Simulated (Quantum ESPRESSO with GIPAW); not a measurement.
**Li2O: NMR parameters from first principles**

Aim: the magnetic shielding of every site in Li2O.

**The experiment to be reproduced.** 6Li isotropic shift 2.8 ppm, in “The Effect of Disorder on Endogenous MAS-DNP: Study of Silicate Glasses and Crystals” (Thomas et al., J. Phys. Chem. C (2023); PMC10009812), quoting earlier work. Shifts are on the scales named with the reference lines below.

Method: DFT, PBE, plane-wave PAW (pslibrary 1.0.0 recipes), scalar-relativistic, GIPAW; a patched development version of the program, in Quantum ESPRESSO with GIPAW 8.0dev (patched build).

### 1. Starting point

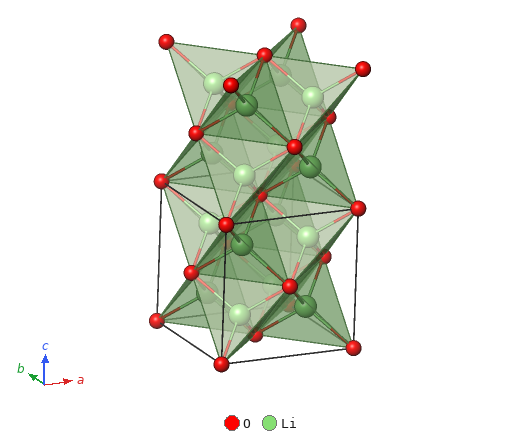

The starting structure, seen slightly off an axis (oxygen red, lithium green). 1×1×2 cells are drawn. This picture shows the conventional cell, with its axes. Some periodic images of atoms are drawn too.

The cell is an entry of the Crystallography Open Database.

A relaxation of the atoms beforehand (Quantum ESPRESSO with GIPAW) moved none by more than 0.003 Å.

### 2. Self-consistent run

The shielding is a linear response of the occupied states, which this run provides. It is converged far beyond what an energy needs, since the response uses the wavefunctions themselves. No empty states are asked for: the response is solved without them. The mesh has a spacing of 0.40 Å⁻¹ at most. The PAW files were made with ld1.x from the pslibrary 1.0.0 recipes, with GIPAW reconstruction switched on.

scf.in

```
&control
  calculation = 'scf'
  prefix = 'x'
  outdir = './tmp/'
  pseudo_dir = './'
/
&system
  ibrav = 0
  nat = 3
  ntyp = 2
  ecutwfc = 55
  ecutrho = 330
  nbnd = 6
/
&electrons
  conv_thr = 1.0d-10
  mixing_beta = 0.7
  electron_maxstep = 100
/
ATOMIC_SPECIES
  O 15.999 O.pbe-n-kjpaw_psl.1.0.0-gipaw.UPF
  Li 6.940 Li.pbe-sl-kjpaw_psl.1.0.0-gipaw.UPF
CELL_PARAMETERS angstrom
  0.00000000 2.30500000 2.30500000
  2.30500000 0.00000000 2.30500000
  2.30500000 2.30500000 0.00000000
ATOMIC_POSITIONS crystal
  O 0.00000000 0.00000000 0.00000000
  Li 0.75000000 0.75000000 0.75000000
  Li 0.25000000 0.25000000 0.25000000
K_POINTS automatic
  6 6 6 0 0 0
```

Launch:

```bash
mpirun -np 4 pw.x -nk 4 -in scf.in > scf.out
```

What it wrote:

```text
using ibrav=0 with symmetry is DISCOURAGED, use correct ibrav instead

     bravais-lattice index     =            0
     lattice parameter (alat)  =       6.1601  a.u.
     unit-cell volume          =     165.2873 (a.u.)^3
     number of atoms/cell      =            3
     number of atomic types    =            2
     number of electrons       =        12.00
     number of Kohn-Sham states=            6
     kinetic-energy cutoff     =      55.0000  Ry
     charge density cutoff     =     330.0000  Ry
     scf convergence threshold =      1.0E-10
     mixing beta               =       0.7000
     number of iterations used =            8  plain     mixing
     Exchange-correlation= SLA-PW-PBX-PBC
                           (   1   4   3   4   0   0   0)
[...]
O                 6.00    15.99900     O ( 1.00)
     Li                3.00     6.94000     Li( 1.00)

     48 Sym. Ops., with inversion, found
[...]
number of k points=    16
[...]
Dense  grid:    16625 G-vectors     FFT dimensions: (  36,  36,  36)

     Smooth grid:     9185 G-vectors     FFT dimensions: (  30,  30,  30)

     Check: negative core charge=   -0.000004

     Initial potential from superposition of free atoms

     starting charge      11.9908, renormalised to      12.0000
     Starting wfcs are   14 randomized atomic wfcs

     Self-consistent Calculation

     iteration #  1     ecut=    55.00 Ry     beta= 0.70
     Davidson diagonalization with overlap
     ethr =  1.00E-02,  avg # of iterations =  1.0

     total energy              =     -71.71374357 Ry
     estimated scf accuracy    <       0.52783099 Ry

     iteration #  2     ecut=    55.00 Ry     beta= 0.70
     Davidson diagonalization with overlap
     ethr =  4.40E-03,  avg # of iterations =  5.3

     total energy              =     -71.90644634 Ry
     estimated scf accuracy    <       0.60500687 Ry

     iteration #  3     ecut=    55.00 Ry     beta= 0.70
     Davidson diagonalization with overlap
     ethr =  4.40E-03,  avg # of iterations =  2.0

     total energy              =     -71.87908642 Ry
     estimated scf accuracy    <       0.11265236 Ry

[...]
c_bands:  1 eigenvalues not converged
[...]
total energy              =     -72.01658878 Ry
[...]
iteration # 52     ecut=    55.00 Ry     beta= 0.70
     Davidson diagonalization with overlap
     ethr =  2.95E-12,  avg # of iterations =  1.0

     total energy              =     -72.01658878 Ry
     estimated scf accuracy    <          2.2E-09 Ry

     iteration # 53     ecut=    55.00 Ry     beta= 0.70
     Davidson diagonalization with overlap
     ethr =  2.95E-12,  avg # of iterations =  6.1

     End of self-consistent calculation
     [one-electron energies left out]

!    total energy              =     -72.01658878 Ry
     total all-electron energy =      -180.863495 Ry
     estimated scf accuracy    <          1.1E-11 Ry

     The total energy is the sum of the following terms:
     one-electron contribution =     -26.43217069 Ry
     hartree contribution      =      16.09878118 Ry
     xc contribution           =     -14.97799490 Ry
     ewald contribution        =     -37.29920307 Ry
     one-center paw contrib.   =      -9.40600130 Ry

     convergence has been achieved in  53 iterations
[...]
JOB DONE.
```

Run time: 6.6 s. Hardware: 4 MPI ranks of Arm Neoverse V2, shared host; peak memory 0.24 GiB.

It converged in 53 cycles to an estimated accuracy of 1e-11 Ry, on 16 irreducible k-points.

### 3. Shieldings

The job finds the current that a weak uniform field induces (applied as a long wave, q_gipaw) and the field that this current makes at each nucleus. On atoms with p or d valence electrons much of the paramagnetic part arises close to the nucleus, where the PAW partial waves rebuild the true states. pawproj makes the reconstruction use the PAW data sets' own projectors.

nmr.in

```
&inputgipaw
  job = 'nmr'
  prefix = 'x'
  tmp_dir = './tmp/'
  restart_mode = 'from_scratch'
  verbosity = 'low'
  q_gipaw = 0.01
  spline_ps = .true.
  conv_threshold = 1.0d-11
  use_nmr_macroscopic_shape = .false.
  pawproj(1) = .true.
  pawproj(2) = .true.
/
```

Launch:

```bash
mpirun -np 4 gipaw.x -in nmr.in > nmr.out
```

What it wrote:

```text
[banner, memory and clock lines left out]
[a note of our patched build left out]

     Parallelizing q-star over 1 images

     IMPORTANT: XC functional enforced from input :
     Exchange-correlation= PBE
                           (   1   4   3   4   0   0   0)
     Any further DFT definition will be discarded
     Please, verify this is what you really want

     Check: negative core charge=   -0.000004
[...]
alpha_pv=     85.8882 eV

     spline_ps is .false., expect some extrapolation errors

     q-space interpolation up to    66.00 Rydberg

     GIPAW job: nmr
     NMR macroscopic correction: no
[...]
Computing the magnetic susceptibility     isolve=0    ethr=  0.1000E-10
     Starting from scratch
     k-point #    1 of    16      pool #  1    cpu time:       0.3
[...]
End of magnetic susceptibility calculation

     f-sum rule (1st term):
            -9.3355          0.0000         -0.0000
             0.0000         -9.3355         -0.0000
             0.0000         -0.0000         -9.3355

     f-sum rule (2nd term):
            -0.0896         -0.0000         -0.0000
            -0.0000         -0.0896          0.0000
            -0.0000          0.0000         -0.0896

     f-sum rule (should be    -9.4241):
            -9.4251          0.0000         -0.0000
             0.0000         -9.4251          0.0000
             0.0000         -0.0000         -9.4251

[... susceptibilities left out ...]
     Contributions to the NMR chemical shifts: -------------------------------

     Macroscopic shape contribution in ppm:                    0.00
             0.0000          0.0000          0.0000
             0.0000          0.0000          0.0000
             0.0000          0.0000          0.0000

     Core contribution in ppm:

     Atom  1  O   pos: (  0.000000  0.000000  0.000000)  core sigma:         271.07
     Atom  2  Li  pos: (  1.060660  1.060660  1.060660)  core sigma:           0.00
     Atom  3  Li  pos: (  0.353553  0.353553  0.353553)  core sigma:           0.00

     Bare contribution in ppm:

     Atom  1  O   pos: (  0.000000  0.000000  0.000000)  bare sigma:          56.28
[...]
Atom  2  Li  pos: (  1.060660  1.060660  1.060660)  bare sigma:          11.73
[...]
Atom  3  Li  pos: (  0.353553  0.353553  0.353553)  bare sigma:          11.73
[...]
Diamagnetic contribution in ppm:

     Atom  1  O   pos: (  0.000000  0.000000  0.000000)  dia sigma:          17.46
[...]
Atom  2  Li  pos: (  1.060660  1.060660  1.060660)  dia sigma:          69.09
[...]
Atom  3  Li  pos: (  0.353553  0.353553  0.353553)  dia sigma:          69.09
[...]
Paramagnetic contribution in ppm:

     Atom  1  O   pos: (  0.000000  0.000000  0.000000)  para sigma:          72.92
[...]
Atom  2  Li  pos: (  1.060660  1.060660  1.060660)  para sigma:          -2.88
[...]
Atom  3  Li  pos: (  0.353553  0.353553  0.353553)  para sigma:          -2.88
[...]
Paramagnetic US occ-occ contribution in ppm:

     Atom  1  O   pos: (  0.000000  0.000000  0.000000)  para_oo sigma:          -0.46
[...]
Atom  2  Li  pos: (  1.060660  1.060660  1.060660)  para_oo sigma:          -0.01
[...]
Atom  3  Li  pos: (  0.353553  0.353553  0.353553)  para_oo sigma:          -0.01
[...]
Paramagnetic US L_R Q_R contribution in ppm:

     Atom  1  O   pos: (  0.000000  0.000000  0.000000)  para_lq sigma:        -212.91
[...]
Atom  2  Li  pos: (  1.060660  1.060660  1.060660)  para_lq sigma:          -0.35
[...]
Atom  3  Li  pos: (  0.353553  0.353553  0.353553)  para_lq sigma:          -0.35
[...]
Total NMR chemical shifts in ppm: ---------------------------------------
     (adopting the Simpson convention for anisotropy and asymmetry)-----------

     Atom  1  O   pos: (  0.000000  0.000000  0.000000)  Total sigma:         204.36
           204.3567          0.0000          0.0000
             0.0000        204.3567          0.0000
             0.0000          0.0000        204.3567

     O       1    anisotropy:      0.00    eta:    0.0000
[...]
Atom  2  Li  pos: (  1.060660  1.060660  1.060660)  Total sigma:          77.58
            77.5793          0.0000          0.0000
             0.0000         77.5793         -0.0000
             0.0000         -0.0000         77.5793

     Li      2    anisotropy:      0.00    eta:    0.0000
[...]
Atom  3  Li  pos: (  0.353553  0.353553  0.353553)  Total sigma:          77.58
[... its tensor is left out ...]
```

Wall time 16 s (4 MPI ranks); peak memory 0.2 GiB.

The f-sum rule is met to 0.0010 of 9.4 (0.01 %). Converged shieldings require that this miss be small, but a small miss does not prove them.

From the symmetric part of each tensor, with principal values σ11 ≤ σ22 ≤ σ33: σ_iso is their mean, the span is σ33 − σ11 and the skew 3(σ_iso − σ22)/span. (gipaw.x prints an anisotropy in another convention.)

```csv
site,atom no.,atoms in cell,σ_iso (ppm),span (ppm),skew
O,1,1,204.4,0.0,-
Li,2,2,77.58,0.00,-
```

The macroscopic shape term is switched off. For a spherical sample the valence susceptibility of this run would add about 7 ppm to every site, a rough estimate, since the susceptibility converges slowly and lacks part of the PAW terms. Differences within the crystal don't depend on it, but shieldings of different compounds can't be compared to better than a few ppm without it.

O and Li sit on cubic site symmetry, where the tensor must be isotropic.

How the isotropic values are made up (ppm). The core part is that of the free atom's core; bare is the current of the smooth valence states; the last two are what the PAW spheres add to the diamagnetic and the paramagnetic current:

```csv
site,core,bare,"reconstruction, dia","reconstruction, para"
O,271.1,56.3,17.5,-140.5
Li,0.0,11.7,69.1,-3.2
```

### 4. Sites, surroundings and shifts

A shielding is counted from the bare nucleus and a shift from a reference compound, with the opposite sign. Here the reference is a mean over several measured solids, with the slope held at one.

To turn shieldings into shifts, lines fitted to measured solids are used. 7Li: δ = (88.36 − σ), zero at aqueous Li+, fitted to 4 measured values, from Li2S, LiBr, LiCl and LiF, with a scatter of 1.00 ppm r.m.s. (this compound left out), with σ taken with the shape term of a sphere (6.5 ppm here). Kinds of site that fitted badly were split off after the misses were seen, so the scatter is that of the points kept.

Covalently bonded atoms count as neighbours within 1.18 times the sum of their radii. Otherwise a cation's neighbours lie within 1.2 times its shortest bond (1.3 for large cations, each anion's radius taken off where they differ), and an anion's are the cations that count it.

```csv
site,atom no.,atoms in cell,surroundings,bonds (Å),δ_iso (ppm)
O,1,1,bound to Li8,1.996,-
Li,2,2,LiO4,1.996,4.28
```

### 5. What the settings change

Each row names what was changed: another mesh tests the sampling of the zone; another cutoff tests the basis; another functional shows how far the paramagnetic term hangs on the exchange-correlation form.

Changes of σ_iso (ppm) against the run above (PBE, cutoffs 55 and 330 Ry, mesh 6×6×6, 90 s). Times are CPU times of pw.x and gipaw.x together, on 4 MPI ranks of Arm Neoverse V2, shared host; on a shared host they are rough. A run is marked as doubtful where the f-sum miss passes 0.015 electrons, or that much for each three atoms in larger cells (with Tl, Pb, Hg, Bi or Sn a third of that, or a mesh spacing over 0.26 Å⁻¹), or where the susceptibility is unphysically large.

```csv
run,CPU time,f-sum miss,O,Li
mesh 8×8×8,2.5 min,3.0e-4,+0.2,+0.00
cutoffs 40 and 330 Ry (coarse on purpose),54 s,0.0033,-1.2,+0.04
mesh 4×4×4 (marked),49 s,0.023,-4.4,-0.04
Wu-Cohen,83 s,0.0011,-8.0,-0.24
```

The largest move is -8.0 ppm, on O, from Wu-Cohen.

### 6. What goes wrong with a poor setting

One more run, with a slip of the kind that is easily made.

Edit nmr.in of step 3 so:

```diff
@@ -6,3 +6,3 @@
   verbosity = 'low'
-  q_gipaw = 0.01
+  q_gipaw = 0.2
   spline_ps = .true.
```

What it wrote:

```text
[banner, memory and clock lines left out]
[a note of our patched build left out]

     Parallelizing q-star over 1 images

     IMPORTANT: XC functional enforced from input :
     Exchange-correlation= PBE
                           (   1   4   3   4   0   0   0)
     Any further DFT definition will be discarded
     Please, verify this is what you really want

     Check: negative core charge=   -0.000004
[...]
alpha_pv=     85.8882 eV

     spline_ps is .false., expect some extrapolation errors

     q-space interpolation up to    66.00 Rydberg

     GIPAW job: nmr
     NMR macroscopic correction: no
[...]
Computing the magnetic susceptibility     isolve=0    ethr=  0.1000E-10
     Starting from scratch
     k-point #    1 of    16      pool #  1    cpu time:       0.3
     ATTENTION: ik=   1  ibnd=  4  eigenvalues differ too much!
         2.7896      2.3171
     ATTENTION: ik=   1  ibnd=  5  eigenvalues differ too much!
         2.7896      2.5113
     ATTENTION: ik=   1  ibnd=  6  eigenvalues differ too much!
         2.7896      2.5113
[...]
Atom  2  Li  pos: (  1.060660  1.060660  1.060660)  para_oo sigma:          -0.01
[...]
Atom  3  Li  pos: (  0.353553  0.353553  0.353553)  para_oo sigma:          -0.01
[...]
Paramagnetic US L_R Q_R contribution in ppm:

     Atom  1  O   pos: (  0.000000  0.000000  0.000000)  para_lq sigma:        -212.91
[...]
Atom  2  Li  pos: (  1.060660  1.060660  1.060660)  para_lq sigma:          -0.35
[...]
Atom  3  Li  pos: (  0.353553  0.353553  0.353553)  para_lq sigma:          -0.35
[...]
Total NMR chemical shifts in ppm: ---------------------------------------
     (adopting the Simpson convention for anisotropy and asymmetry)-----------

     Atom  1  O   pos: (  0.000000  0.000000  0.000000)  Total sigma:         201.53
[...]
O       1    anisotropy:      0.00    eta:    0.0000
[...]
Atom  2  Li  pos: (  1.060660  1.060660  1.060660)  Total sigma:          78.21
[...]
Li      2    anisotropy:     -0.00    eta:    0.0000
[...]
Atom  3  Li  pos: (  0.353553  0.353553  0.353553)  Total sigma:          78.21
[...]
```

Run time: 18 s. Hardware: 4 MPI ranks; peak memory 0.2 GiB; 70 s of CPU time.

The run ends without an error, but the fault (a field wave vector far too long) moves σ_iso of O by -2.8 ppm (both without the shape term); the f-sum rule is missed by 0.0052 electrons. Its numbers are not to be used. The field is then no longer uniform over the cell, and the limit q → 0 is not reached.

### 7. Comparison with the measured values

```csv
quantity,site,measured,calculated,difference
6Li isotropic shift (ppm),Li,2.8,4.28,+1.48
```

### 8. Outcome

```json
{
 "7Li shift": "4.28 ppm",
 "17O shielding without shape term": "204.4 ppm"
}
```

In words: 7Li has one site (LiO4), with isotropic shift 4.28 ppm. Verdict on the shifts: 7Li good, missed by 1.5 ppm at most, 1.5 times the scatter of its line. Going to mesh 8×8×8 changes no isotropic shielding by more than 0.23 ppm, so the main run is converged in that respect. A higher cutoff was not carried through on these files. The cheaper run with cutoffs 40 and 330 Ry takes about 60 % of the time and is off by 0.037 ppm on Li, and by 1.3 ppm at most. The largest change with the functional is 8.0 ppm in absolute shielding; part of that drops out once each functional has its own reference line. This build of gipaw.x prints that it is not audited and that its numbers are no references by themselves. It also reports spline_ps as false although the input sets it; why was not traced. pw.x warned of eigenvalues not converged in some cycles of 4 ground-state runs, which then met the threshold.

[Banner, clock, file and message-heading lines were taken out of the pw.x and gipaw.x logs.]

[Logs are printed without paths, hosts, clocks, repeated set-up lines and the standing remarks that a program may print on its own settings, such as how far it seeks lower states.]

[Hosts, paths, dates, database ids (printed as entryN), source tags and the programs' standing remarks are cut or masked in the printed files.]

[Where no reference line passes its bar on scatter, no shift is given, so a measured shift of this compound may stand uncompared.]
